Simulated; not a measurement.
**CH6Si (singlet): one geometry, many settings at distance C1–H5 along a hydrogen transfer = 1.013 Å**

What do other methods and options give for CH6Si (singlet) at this geometry, and how long do they take?

Program: an electronic-structure code, Gaussian basis. Level of theory: the settings change from run to run. These are calculated values, not measurements.

8 further runs of the same task are left out: 6 that didn't finish, 2 set aside as unsound or not needed.

## Step 1: The geometry

The geometry derives from fragments relaxed apart (PBE0/def2-TZVP) and kept rigid, so it is no stationary point. A hydrogen atom is moved between rigid fragments.

8 atoms, charge 0, spin multiplicity 1.

Atoms are counted from 1 here; the program's logs count them from 0.

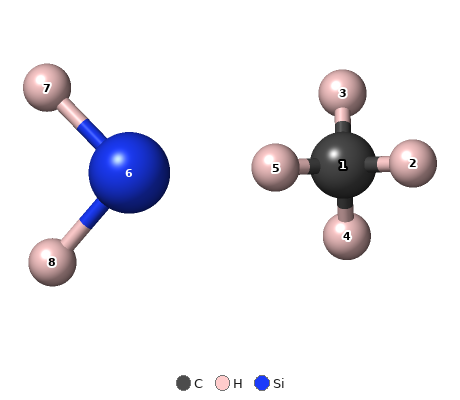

The geometry (carbon dark grey, hydrogen pink, silicon blue); atoms are numbered from 1 in the order of the file.

## Step 2: BCCD(T) on RHF/6-31G

Input file in.yaml:

```yaml
crystal:
  periodic: [false, false, false]
  atoms:
    - {symbol: C, position_ang: [-2.113205, 0.038195, -0.000001]}
    - {symbol: H, position_ang: [-2.476410, 1.065495, -0.000001]}
    - {symbol: H, position_ang: [-2.476411, -0.475456, 0.889668]}
    - {symbol: H, position_ang: [-2.476410, -0.475456, -0.889669]}
    - {symbol: H, position_ang: [-1.100205, 0.038195, 0.000000]}
    - {symbol: Si, position_ang: [1.087795, 0.038195, 0.000000]}
    - {symbol: H, position_ang: [1.699975, -0.836090, 1.090013]}
    - {symbol: H, position_ang: [1.699976, -0.836089, -1.090012]}
basis:
  gaussian: {orbitals: 6-31G}
magnetization: {spin_polarized: false}
correlation: {method: bccd_t, electrons: outside_noble_gas, diis_vectors: 12}
scf: {omitted_lower_state_checks: [cluster_reference]}
```

Command:

```sh
$ dft run in.yaml --threads 1 --pin off --events-out ev --progress --plain --max-ram 2393MiB
```

The log of the run:

```text
Functional definition: HF
  name "HF"
  cite "Fock, Z. Phys. 61, 126 (1930) doi:10.1007/BF01340294"
  parent pbe
  exchange = exact_x
  correlation = 0
these checks for a lower state are left out or cut short: cluster_reference
459 factors; integrals over basis functions are off by at most 2.1e-4 eV
mean field evaluation 1: about -8982.3586 eV, gradient 1.8e1 eV
mean field evaluation 2: about -8982.3546 eV, gradient 1.8e1 eV
mean field evaluation 4: about -8983.3161 eV, gradient 1.5e0 eV
mean field evaluation 8: about -8983.3297 eV, gradient 7.7e-3 eV
mean field -8983.32967826 eV, -330.1312765564 hartree, gradient 9.6e-6 eV, S^2 0.000000; 0 other end points of the search recorded, 0 dependent functions left out; unrestricted orbitals would lower it
6 core orbitals not correlated: weight in the atoms' cores, before any rotation towards them, 1.000 or more for the frozen orbitals, at most 0.000 for the correlated occupied ones
reference -8983.32967826 eV, -330.1312765564 hartree; 7, 7 occupied and 21, 21 virtual orbitals, 459 factors
second order -3.96996281 eV of doubles, -0.00000000 eV of singles
cycle   1  -4.66478243 eV  change   -6.9e-1 eV  update   6.9e-2
cycle   2  -4.98679101 eV  change   -3.2e-1 eV  update   2.9e-2
cycle   3  -5.00467418 eV  change   -1.8e-2 eV  update   8.2e-3
cycle   4  -5.00357895 eV  change    1.1e-3 eV  update   3.3e-3
cycle   5  -5.00330008 eV  change    2.8e-4 eV  update   1.3e-3
cycle   6  -5.00308768 eV  change    2.1e-4 eV  update   4.7e-4
cycle   7  -5.00301835 eV  change    6.9e-5 eV  update   2.1e-4
cycle   8  -5.00306807 eV  change   -5.0e-5 eV  update   8.3e-5
cycle   9  -5.00307441 eV  change   -6.3e-6 eV  update   4.1e-5
cycle  10  -5.00306988 eV  change    4.5e-6 eV  update   2.1e-5
cycle  11  -5.00307187 eV  change   -2.0e-6 eV  update   9.5e-6
perturbative correction -0.07275813 eV, -0.0026738120 hartree
Total energy: -8988.40550826 eV, -330.3178098686 hartree
Checks for a lower state left out: cluster_reference
```

Run time: 0.42 s. Hardware: 1 thread of Arm Neoverse V2, shared host.

From the report: correlation -5.0758 eV; largest double amplitude 0.09.

## Step 3: CCSD(T) on RHF/6-31G*

Changes to in.yaml since step 2:

```diff
@@ -12,5 +12,5 @@
 basis:
-  gaussian: {orbitals: 6-31G}
+  gaussian: {orbitals: "6-31G*"}
 magnetization: {spin_polarized: false}
-correlation: {method: bccd_t, electrons: outside_noble_gas, diis_vectors: 12}
-scf: {omitted_lower_state_checks: [cluster_reference]}
+correlation: {method: ccsd_t, electrons: valence}
+output: {forces: true}
```

The command is unchanged.

The log of the run:

```text
Functional definition: HF
  name "HF"
  cite "Fock, Z. Phys. 61, 126 (1930) doi:10.1007/BF01340294"
  parent pbe
  exchange = exact_x
  correlation = 0
499 factors; integrals over basis functions are off by at most 6.1e-4 eV
mean field evaluation 1: about -8983.3826 eV, gradient 1.9e1 eV
mean field evaluation 2: about -8983.3831 eV, gradient 1.9e1 eV
mean field evaluation 4: about -8984.4986 eV, gradient 1.8e0 eV
mean field evaluation 8: about -8984.5155 eV, gradient 2.4e-3 eV
mean field evaluation 16: about -8984.5140 eV, gradient 2.8e-1 eV
mean field -8984.51548214 eV, -330.1748540452 hartree, gradient 3.6e-6 eV, S^2 0.000000; 0 other end points of the search recorded, 0 dependent functions left out; unrestricted orbitals would lower it
6 core orbitals not correlated: weight in the atoms' cores, before any rotation towards them, 1.000 or more for the frozen orbitals, at most 0.000 for the correlated occupied ones
reference -8984.51548214 eV, -330.1748540452 hartree; 7, 7 occupied and 33, 33 virtual orbitals, 499 factors
second order -5.70978529 eV of doubles, -0.00000000 eV of singles
cycle   1  -6.52132417 eV  change   -8.1e-1 eV  update   7.5e-2
cycle   2  -6.87806672 eV  change   -3.6e-1 eV  update   3.0e-2
cycle   3  -6.90738548 eV  change   -2.9e-2 eV  update   9.5e-3
cycle   4  -6.90619361 eV  change    1.2e-3 eV  update   3.8e-3
cycle   5  -6.90600157 eV  change    1.9e-4 eV  update   1.4e-3
cycle   6  -6.90597504 eV  change    2.7e-5 eV  update   6.5e-4
cycle   7  -6.90587129 eV  change    1.0e-4 eV  update   3.3e-4
cycle   8  -6.90589832 eV  change   -2.7e-5 eV  update   1.8e-4
cycle   9  -6.90592325 eV  change   -2.5e-5 eV  update   9.5e-5
cycle  10  -6.90591525 eV  change    8.0e-6 eV  update   4.0e-5
cycle  11  -6.90592126 eV  change   -6.0e-6 eV  update   1.7e-5
cycle  12  -6.90591372 eV  change    7.5e-6 eV  update   5.5e-6
cycle  13  -6.90591300 eV  change    7.3e-7 eV  update   1.5e-6
perturbative correction -0.14219130 eV, -0.0052254337 hartree
the calculation of the forces begins
Total energy: -8991.56358643 eV, -330.4338671005 hartree
Atom 0 at    -2.113205     0.038195    -0.000001 Å, force    -3.652362    -0.271727     0.000000 eV/Å
Atom 1 at    -2.476410     1.065495    -0.000001 Å, force     0.021505     0.187177     0.000000 eV/Å
Atom 2 at    -2.476411    -0.475456     0.889668 Å, force    -0.148914    -0.102772     0.164982 eV/Å
Atom 3 at    -2.476410    -0.475456    -0.889669 Å, force    -0.148914    -0.102772    -0.164982 eV/Å
Atom 4 at    -1.100205     0.038195     0.000000 Å, force     3.058292     0.132350     0.000000 eV/Å
Atom 5 at     1.087795     0.038195     0.000000 Å, force     1.151607     0.524872    -0.000000 eV/Å
Atom 6 at     1.699975    -0.836090     1.090013 Å, force    -0.140607    -0.183564     0.137836 eV/Å
Atom 7 at     1.699976    -0.836089    -1.090012 Å, force    -0.140607    -0.183564    -0.137836 eV/Å
Dipole moment:    -0.082836    -0.065067    -0.000000 e Å
```

Wall time 1.6 s (1 thread of Arm Neoverse V2, shared host).

From the report: correlation -7.0481 eV; T1 0.012; largest double amplitude 0.09.

## Step 4: BCCD on RHF/def2-SVP

Changes to in.yaml since step 3:

```diff
@@ -12,5 +12,5 @@
 basis:
-  gaussian: {orbitals: "6-31G*"}
+  gaussian: {orbitals: def2-SVP}
 magnetization: {spin_polarized: false}
-correlation: {method: ccsd_t, electrons: valence}
-output: {forces: true}
+correlation: {method: bccd, electrons: outside_noble_gas}
+scf: {omitted_lower_state_checks: [cluster_reference]}
```

The command is unchanged.

The log of the run:

```text
Functional definition: HF
  name "HF"
  cite "Fock, Z. Phys. 61, 126 (1930) doi:10.1007/BF01340294"
  parent pbe
  exchange = exact_x
  correlation = 0
these checks for a lower state are left out or cut short: cluster_reference
625 factors; integrals over basis functions are off by at most 1.4e-3 eV
mean field evaluation 1: about -8980.3035 eV, gradient 2.2e1 eV
mean field evaluation 2: about -8980.3040 eV, gradient 2.2e1 eV
mean field evaluation 4: about -8981.7424 eV, gradient 1.9e0 eV
mean field evaluation 8: about -8981.7668 eV, gradient 5.9e-4 eV
mean field -8981.76667536 eV, -330.0738372594 hartree, gradient 4.5e-6 eV, S^2 0.000000; 0 other end points of the search recorded, 0 dependent functions left out; unrestricted orbitals would lower it
6 core orbitals not correlated: weight in the atoms' cores, before any rotation towards them, 1.000 or more for the frozen orbitals, at most 0.000 for the correlated occupied ones
reference -8981.76667536 eV, -330.0738372594 hartree; 7, 7 occupied and 49, 49 virtual orbitals, 625 factors
second order -6.90046118 eV of doubles, -0.00000000 eV of singles
cycle   1  -7.86114990 eV  change   -9.6e-1 eV  update   7.3e-2
cycle   2  -8.20283118 eV  change   -3.4e-1 eV  update   2.8e-2
cycle   3  -8.22709407 eV  change   -2.4e-2 eV  update   9.6e-3
cycle   4  -8.22483420 eV  change    2.3e-3 eV  update   4.2e-3
cycle   5  -8.22446650 eV  change    3.7e-4 eV  update   1.4e-3
cycle   6  -8.22432959 eV  change    1.4e-4 eV  update   6.3e-4
cycle   7  -8.22430410 eV  change    2.5e-5 eV  update   3.5e-4
cycle   8  -8.22436398 eV  change   -6.0e-5 eV  update   1.8e-4
cycle   9  -8.22437427 eV  change   -1.0e-5 eV  update   9.1e-5
cycle  10  -8.22435839 eV  change    1.6e-5 eV  update   3.8e-5
cycle  11  -8.22435889 eV  change   -5.0e-7 eV  update   1.6e-5
Total energy: -8989.99103425 eV, -330.3760768740 hartree
Checks for a lower state left out: cluster_reference
```

It took 0.96 s on 1 thread of Arm Neoverse V2, shared host.

From the report: correlation -8.2244 eV; largest double amplitude 0.09.

## Step 5: CCSD/6-31G*

Changes to in.yaml since step 4:

```diff
@@ -12,5 +12,5 @@
 basis:
-  gaussian: {orbitals: def2-SVP}
-magnetization: {spin_polarized: false}
-correlation: {method: bccd, electrons: outside_noble_gas}
-scf: {omitted_lower_state_checks: [cluster_reference]}
+  gaussian: {orbitals: "6-31G*"}
+magnetization: {spin_polarized: true, initial_magnetization: 0}
+hamiltonian: {xc: {name: B3LYP}}
+correlation: {method: ccsd, electrons: valence}
```

The command is unchanged.

The log of the run:

```text
Functional definition: B3LYP
  name "B3LYP"
  cite "Stephens, Devlin, Chabalowski & Frisch, J. Phys. Chem. 98, 11623 (1994) doi:10.1021/j100096a001"
  cite "Becke, Phys. Rev. A 38, 3098 (1988) doi:10.1103/PhysRevA.38.3098"
  cite "Lee, Yang & Parr, Phys. Rev. B 37, 785 (1988) doi:10.1103/PhysRevB.37.785"
  cite "Vosko, Wilk & Nusair, Can. J. Phys. 58, 1200 (1980) doi:10.1139/p80-159"
  parameter a0 = 0.2
  parameter ax = 0.72
  parameter ac = 0.81
  exchange = (1 - a0 - ax)*slater_x + ax*b88_x + a0*exact_x
  correlation = (1 - ac)*vwn_rpa_c + ac*lyp_c
499 factors; integrals over basis functions are off by at most 6.1e-4 eV
mean field evaluation 1: about -9006.0205 eV, gradient 2.9e1 eV
mean field evaluation 2: about -9006.1771 eV, gradient 2.9e1 eV
mean field evaluation 4: about -9010.1430 eV, gradient 2.1e0 eV
mean field evaluation 8: about -9010.1841 eV, gradient 1.2e-1 eV
mean field evaluation 16: about -9010.1842 eV, gradient 7.2e-6 eV
mean field evaluation 32: about -9010.1820 eV, gradient 1.1e-1 eV
mean field -9010.18420568 eV, -331.1181622366 hartree, gradient 7.8e-6 eV, S^2 0.000000; 2 other end points of the search recorded, 0 dependent functions left out
6 core orbitals not correlated: weight in the atoms' cores, before any rotation towards them, 1.000 or more for the frozen orbitals, at most 0.000 for the correlated occupied ones
reference -8984.20702366 eV, -330.1635184052 hartree; 7, 7 occupied and 33, 33 virtual orbitals, 499 factors
second order -5.90857393 eV of doubles, -0.18482564 eV of singles
cycle   1  -6.77303873 eV  change   -6.9e-1 eV  update   7.2e-2
cycle   2  -7.07748047 eV  change   -3.0e-1 eV  update   2.7e-2
cycle   3  -7.11976095 eV  change   -4.2e-2 eV  update   9.8e-3
cycle   4  -7.12160882 eV  change   -1.8e-3 eV  update   4.2e-3
cycle   5  -7.12050917 eV  change    1.1e-3 eV  update   1.6e-3
cycle   6  -7.12046573 eV  change    4.3e-5 eV  update   6.6e-4
cycle   7  -7.12048680 eV  change   -2.1e-5 eV  update   2.7e-4
cycle   8  -7.12047458 eV  change    1.2e-5 eV  update   1.5e-4
cycle   9  -7.12048158 eV  change   -7.0e-6 eV  update   8.5e-5
cycle  10  -7.12047802 eV  change    3.6e-6 eV  update   4.1e-5
cycle  11  -7.12048164 eV  change   -3.6e-6 eV  update   1.6e-5
Total energy: -8991.32750530 eV, -330.4251912792 hartree
```

It took 3.4 s on 1 thread of Arm Neoverse V2, shared host.

From the report: ⟨S²⟩ of the determinant 0.000 (pure singlet: 0.00); correlation -7.1205 eV; T1 0.010; largest double amplitude 0.09. The orbitals are Kohn-Sham ones, so correlation energy and T1 don't compare with those on Hartree-Fock orbitals.

## Step 6: All runs side by side

| level | correlated | functions | energy (eV) | time |
| --- | --- | --- | --- | --- |
| BCCD(T) on RHF/6-31G | outside noble gas | 34 | -8988.4055 | 0.42 s |
| CCSD(T) on RHF/6-31G* | valence | 46 | -8991.5636 | 1.6 s |
| BCCD on RHF/def2-SVP | outside noble gas | 62 | -8989.9910 | 0.96 s |
| CCSD/6-31G* (on B3LYP orbitals) | valence | 46 | -8991.3275 | 3.4 s |

## Step 7: What came out

| quantity | value |
| --- | --- |
| runs | 4 |
| quickest | BCCD(T) on RHF/6-31G, 0.42 s |
| slowest | CCSD/6-31G* (on B3LYP orbitals), 3.4 s |

What this shows: Total energies in different bases, with other cores or another treatment of relativity can't be set against each other. CCSD/6-31G* (on B3LYP orbitals) took 8 times as long as BCCD(T) on RHF/6-31G; the jobs differ in more than the method.
